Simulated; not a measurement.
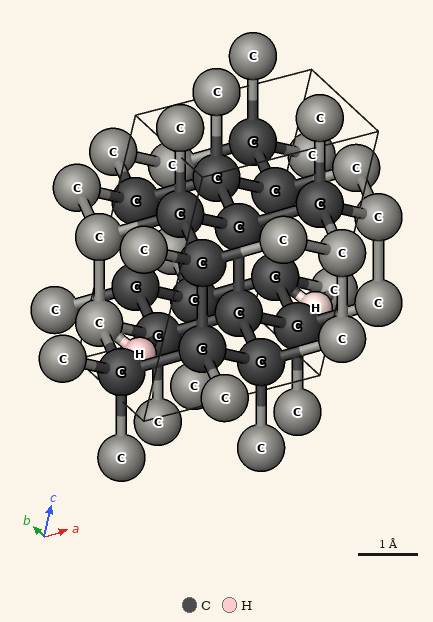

The input geometry (ball-and-stick view of the cell of the calculation, seen at an oblique angle; neighbours outside the cell are drawn fainter). Near neighbours in the crystal (not all of them lie inside the picture): C has 4 C at 1.53 Å; C has 4 C at 1.53 Å and 1 H at 0.88 to 1.25 Å; H has 3 C at 0.88 to 1.25 Å.

## Single-point calculation, with input and output: C$_{12}$H (charge +1)

- system: C$_{12}$H (defect cell, 13 atoms in the cell, total charge +1)
- method: DFT LDA, scalar-relativistic, plane waves, PAW, PAW set soft_1, no spin polarisation

The structure derives from an entry of the Crystallography Open Database. Figures and captions count atoms from 1; the log counts them from 0 in places.

### Input
```yaml
crystal:
  lattice:
    - [1.765748987, -3.531497974, -1.765748987]
    - [3.531497974, -1.765748987, 1.765748987]
    - [-1.765748987, -3.531497974, 1.765748987]
  atoms:
    - { symbol: C, position: [0.25, 1.0, 0.25] }
    - { symbol: C, position: [0.0833333333, 0.3333333333, 0.75] }
    - { symbol: C, position: [0.9166666667, 0.6666666667, 0.25] }
    - { symbol: C, position: [0.75, 1.0, 0.75] }
    - { symbol: C, position: [0.5833333333, 0.3333333333, 0.25] }
    - { symbol: C, position: [0.4166666667, 0.6666666667, 0.75] }
    - { symbol: C, position: [0.9583333333, 0.3333333333, 0.125] }
    - { symbol: C, position: [0.7916666667, 0.6666666667, 0.625] }
    - { symbol: C, position: [0.625, 1.0, 0.125] }
    - { symbol: C, position: [0.4583333333, 0.3333333333, 0.625] }
    - { symbol: C, position: [0.2916666667, 0.6666666667, 0.125] }
    - { symbol: C, position: [0.125, 1.0, 0.625] }
    - { symbol: H, position: [1.125, 0.5, 0.125] }
total_charge: 1
basis:
  ecutwfc: 420
kpoints:
  mp_grid: { grid: [6, 6, 6] }
hamiltonian:
  xc: lda
  pseudopotentials: { kind: paw, paw: { folder: soft_1 } }
scf:
  occupations: { method: gaussian, width: 0.05 }
output:
  forces: true
  stress: true
  eigenvalues: true
  write_density: true
  write_potential: true
  elf: true
  volumetric_format: npy
```

Machine: 4 threads of AMD EPYC (Zen 5), 32 GiB of memory available, shared host.

Command:
```bash
dft run input.yaml --threads 4 --pin off --max-ram 8192MiB --backend cpu --events-out ev --progress --plain --runs-dir out
```

### Log
```
Warning: [file] the record states the generating functional pbe (its physics header spells it `PBE`), which answers neither for hamiltonian.xc's functional nor for the lda family's — results may be inconsistent (PPs are generated against a specific XC)
Warning: [file] the record states the generating functional pbe (its physics header spells it `PBE`), which answers neither for hamiltonian.xc's functional nor for the lda family's — results may be inconsistent (PPs are generated against a specific XC)
Engine: dft, x86_64-unknown-linux-gnu
Pseudopotentials: kind: paw
Pseudopotential: C, paw, valence charge 4, recommended cutoff 420 eV (normal), [file]
Pseudopotential: H, paw, valence charge 1, recommended cutoff 420 eV (normal), [file]
Functional definition: SPW92
  exchange = slater_x
  correlation = pw_c
Crystal: 13 atoms, lattice volume = 66.064 Å³
Basis set: ecut = 420 eV, 1273 PW (Γ)
Bands: 37, of which v1, the nominal top of the filled ones, is band 24 counted from 1 (23 counted from 0)
Symmetry: 1 space group operations
Space group: P1 (ITA 1), of the structure as read, at distance tolerance 4.0e-5 Å
k-points: 112 of 216 (time reversal used)
Non-local potential: C, projectors of the file, l = 0: 2, l = 1: 2, l = 2: 1
Non-local potential: H, projectors of the file, l = 0: 2, l = 1: 1
PAW form: soft (Blöchl's): semilocal exchange-correlation on the pseudo side does not see the compensation charge
PAW frozen core: C, regenerated for the run's functional, and the local potential with it (the file was generated under x = pbe(κ = 0.804, μ = 0.2195149727645171), c = pbe(β = 0.06672455060314922))
PAW one-centre angular grid: C, 110 points (default); XC on 64 Gauss nodes
PAW one-centre angular grid: H, 110 points (default); XC on 64 Gauss nodes
Initial density: superposition of atomic densities (chi_scale 0.1, normalization cell, long waves kept (reshape's long-wave potential 0.03 eV rms))
Initial wavefunctions: pseudopotential atomic-orbital guess
Functional: x = slater, c = lda
SCF iter   1: F=—  HF=-2945.409620 eV  |F-HF|=—  |Δ(HF+E_count)|=         —  Δρ=1.59e-1  dr2=1.19e1  ethr=3.10e-3  ⟨swp⟩=5.9  Hψ=19003  notcnv=0  defer=155
preconditioner: auto → none  [insulator: Δε(μ)=4.175 eV  Ē_g=17.672 eV  σ=0.050 eV  W_gap=1.00  n_scr=16 (ndim 8)  ℏωp=31.7 eV  f_vac=0.000  D(μ)=0.00/eV (n_scr^D=0)  ε∞_Penn≈4.2]
SCF iter   2: F=—  HF=-2940.742455 eV  |F-HF|=—  |Δ(HF+E_count)|=    4.67e0  Δρ=5.98e-2  dr2=1.49e0  ethr=3.10e-3  ⟨swp⟩=3.0  Hψ=9047  notcnv=0  defer=787
SCF iter   3: F=—  HF=-2940.202223 eV  |F-HF|=—  |Δ(HF+E_count)|=   5.40e-1  Δρ=1.29e-2  dr2=1.08e-1  ethr=3.10e-3  ⟨swp⟩=2.1  Hψ=6698  notcnv=0  defer=787
SCF iter   4: F=—  HF=-2940.169528 eV  |F-HF|=—  |Δ(HF+E_count)|=   3.27e-2  Δρ=4.28e-3  dr2=4.72e-3  ethr=2.25e-4  ⟨swp⟩=2.9  Hψ=7318  notcnv=0  defer=787
SCF iter   5: F=—  HF=-2940.169182 eV  |F-HF|=—  |Δ(HF+E_count)|=   3.46e-4  Δρ=9.98e-4  dr2=7.85e-4  ethr=9.84e-6  ⟨swp⟩=2.4  Hψ=6264  notcnv=0  defer=787
SCF iter   6: F=—  HF=-2940.168964 eV  |F-HF|=—  |Δ(HF+E_count)|=   2.18e-4  Δρ=1.25e-4  dr2=6.35e-6  ethr=1.63e-6  ⟨swp⟩=2.0  Hψ=5358  notcnv=0  defer=787
SCF iter   7: F=—  HF=-2940.168966 eV  |F-HF|=—  |Δ(HF+E_count)|=   1.80e-6  Δρ=5.65e-5  dr2=1.05e-6  ethr=1.32e-8  ⟨swp⟩=2.0  Hψ=6291  notcnv=0  defer=787
SCF iter   8: F=—  HF=-2940.168966 eV  |F-HF|=—  |Δ(HF+E_count)|=   3.64e-8  Δρ=2.13e-5  dr2=1.25e-7  ethr=2.20e-9  ⟨swp⟩=2.0  Hψ=5562  notcnv=0  defer=787
SCF iter   9: F=-2940.168966 eV  HF=-2940.168966 eV  |F-HF|=2.23e-11  |Δ(HF+E_count)|=   1.75e-8  Δρ=3.92e-6  dr2=3.49e-9  ethr=2.08e-10  ⟨swp⟩=16.6  Hψ=30987  notcnv=0
SCF 1 converged in 9 iterations: F = -2940.168966 eV  dr2 = 3.49e-9
  greatest PAW one-centre occupation: 0.670 electrons in one spin orbital (limit 2), on the C atom at site 2 (counted from 0), in its partial waves of l = 0
```

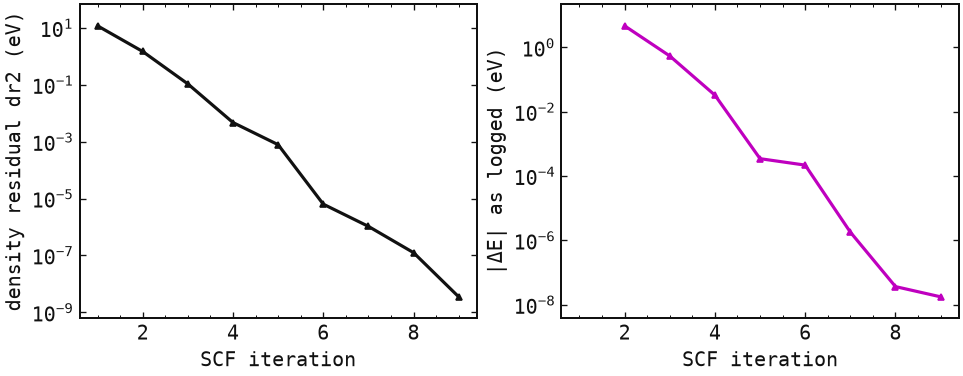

Convergence of the self-consistent field: density residual dr2 and size of the energy change against the SCF iteration. The residual falls at every step.

```
SCF converged after 9 iterations
Free energy (F): -2940.168966 eV
Harris-Foulkes:  -2940.168966 eV  (|F-HF|=2.23e-11)
Internal energy: -2940.168966 eV  (E = F + TS)
E sigma→0 (E₀):  -2940.168966 eV
Fermi energy:    15.494813 eV
--- Per-component energies (eV) ---
  E_band       = 211.720758
  E_kinetic    = 1091.699375
  E_local      = -670.021474  (includes V_loc(G=0)·N_el)
  E_nonlocal   = 287.279644
  E_hartree    = 156.989096
  E_xc         = -571.195727
  E_vxc        = -707.538206  (∫ρ·V_xc dr)
  E_paw        = -1110.888360  (= ΣΔE_a)
  E_vpaw       = -103.675526  (= ΣTr[D̂ρ^β])
  E_aug_tail   = -0.001149  (compensation charges beyond the density's cutoff)
  E_ewald      = -2124.784360
  E_core_change = 0.753990  (= ΣΔE_core)
  E_smearing   = -0.000000  (= −TS)
  E_closure    = 0.000000  (closes the sum)
  E_deformation_potential = 22.691671  (in the stress; not in F)
  Σ components = -2940.168966   (vs F -2940.168966, Δ=0.00e0)
--- Forces (eV/Å), atoms counted from 1 ---
  atom   1  C     -0.70102373    -0.39598308     0.47211524
  atom   2  C      0.30804368     0.40247434    -0.33340957
  atom   3  C     -0.16890948    -0.12364892    17.67684025
  atom   4  C      0.32321023     0.23572593    -0.28180144
  atom   5  C     -0.32989707    -0.71310745     0.47368074
  atom   6  C      0.53315031     0.51829347    -0.36691244
  atom   7  C     -2.78485665     3.25613932    -1.29270276
  atom   8  C     -0.54095215    -0.60351441    -0.01188739
  atom   9  C      0.39426747     0.49881463    -0.96403150
  atom  10  C     -0.09016207    -0.12666194    -0.02333822
  atom  11  C      3.26564314    -2.87472769    -1.31545659
  atom  12  C     -0.25642237    -0.15053243     0.29099455
  atom  13  H      0.04790823     0.07672743   -14.32408738
  max |Σ_I F_I| component: 3.49e-6 eV/Å
--- Stress (GPa, compression-positive) ---
       27.537674      -7.983010       0.233939
       -7.983010      27.512016       0.227785
        0.233939       0.227785      50.345915
  P = ⅓ Tr σ = 35.1319 GPa (351.319 kbar)
--- Band table (eV; the first three rows and the last of 112) ---
  k-point 0: bands = ["-9.0440", "-4.1186", "-1.1898", "-0.6535", "-0.2141", "0.0394", "0.1472", "1.0458", "2.0710", "2.4440", "2.9963", "3.6746", "4.1480", "5.6162", "6.0040", "7.4727", "7.7709", "8.4137", "9.1761", "10.5705", "10.6940", "13.5882", "13.7313", "13.8636", "18.2509", "19.0721", "19.2128", "19.7920", "20.4299", "21.6138", "22.2957", "22.4275", "22.6324", "22.9572", "23.7705", "24.2091", "25.8287"]
  k-point 1: bands = ["-8.9089", "-4.4830", "-1.9926", "-0.6686", "-0.1362", "0.0151", "0.9601", "1.8108", "2.1934", "2.3203", "2.5694", "4.0047", "4.6920", "5.2958", "5.3881", "7.7630", "8.3447", "8.4711", "8.6613", "10.6717", "10.7819", "12.4764", "13.4227", "13.4363", "18.5649", "19.5626", "19.8098", "20.4103", "21.0175", "21.1023", "21.3560", "21.8329", "22.3259", "22.8894", "25.2907", "25.5111", "25.7085"]
  k-point 2: bands = ["-8.5707", "-5.3169", "-2.4608", "-0.7094", "-0.1097", "0.0409", "1.1527", "1.9099", "2.4068", "2.8880", "3.5785", "4.0996", "4.3555", "5.5458", "6.0236", "7.3392", "7.8491", "8.7520", "9.0331", "9.9694", "10.9398", "11.0675", "12.8087", "12.8105", "18.9968", "19.8855", "20.3059", "20.4782", "21.0338", "21.9884", "22.2059", "22.3030", "22.6406", "22.7373", "23.8475", "24.1451", "25.9566"]
  k-point 111: bands = ["-7.7089", "-5.0850", "-3.4976", "-2.8183", "-2.1141", "-0.1495", "0.5542", "1.1073", "3.8912", "4.8715", "5.2237", "6.1329", "6.4967", "6.5671", "7.2299", "7.3186", "8.5049", "8.8787", "9.3538", "10.0572", "10.3275", "10.4417", "10.9375", "10.9531", "17.2137", "18.6229", "19.3933", "19.9106", "21.1782", "21.3992", "21.7692", "22.2777", "23.0386", "23.1621", "23.7469", "24.5963", "24.6835"]
```

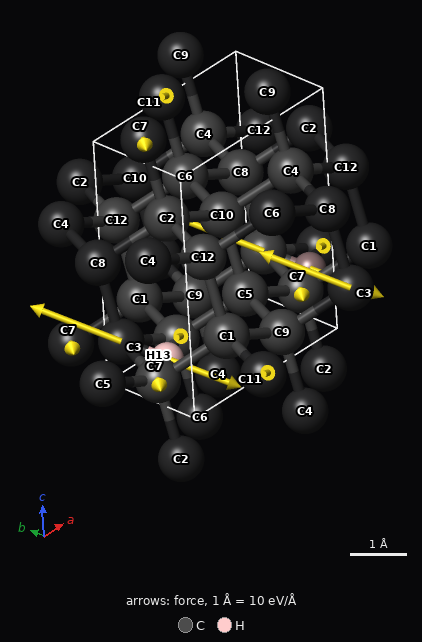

Forces on the atoms as yellow arrows (ball-and-stick view of the cell of the calculation, seen slightly off an axis; neighbours outside the cell are drawn fainter; atoms are numbered from 1 in the order of the input); the smallest are left out. The largest act on C3 (17.68 eV/Å); H13 (14.32 eV/Å). The geometry is not a stationary point of this energy.

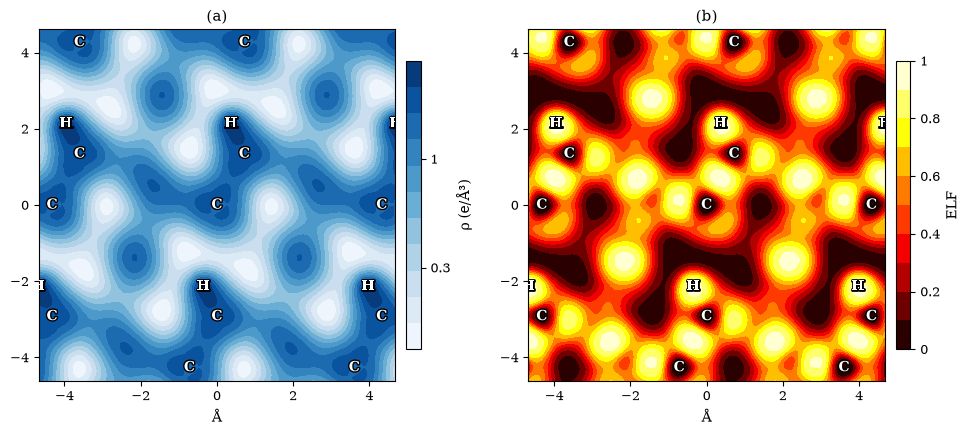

(a) valence pseudo-density; (b) ELF on the (110) plane of the calculation cell. Atoms in the plane: C and H. Away from the nuclei the density in this plane falls to 0.12 e/Å³ at its lowest. Core electrons are frozen (PAW), so the fields are smoothed inside the atomic spheres.

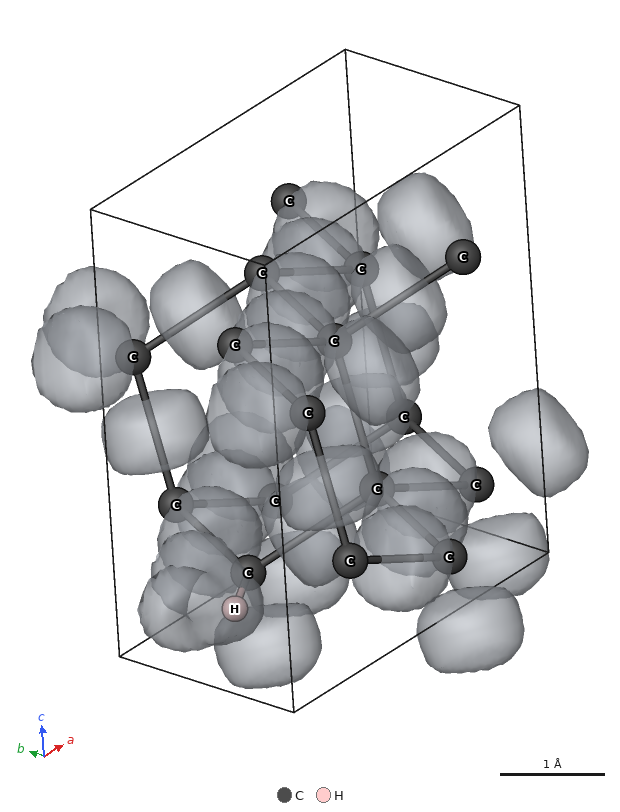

Isosurface of the electron localisation function at 0.7 (grey), seen slightly off an axis. Only the valence region is drawn (cores and ρ < 0.01 e/Å³ removed). Sticks mark near contacts. The outline is the calculation cell. Along the contacts the grid gives the following. C–C (1.53 Å): the ELF peaks at about 0.95 between the atoms (a shared electron pair).

### Summary

```csv
quantity,value
outcome,converged
electrons treated,48
free energy,−2940.1690 eV
Fermi energy,15.495 eV
gap on the k-point mesh,3.26 eV
pressure,35.13 GPa
largest force (length of the vector),17.678 eV/Å
wall time,3.4 s (CPU time 13 s)
peak memory,0.55 GiB
```

Warnings of the run: the PAW datasets were made with another functional.
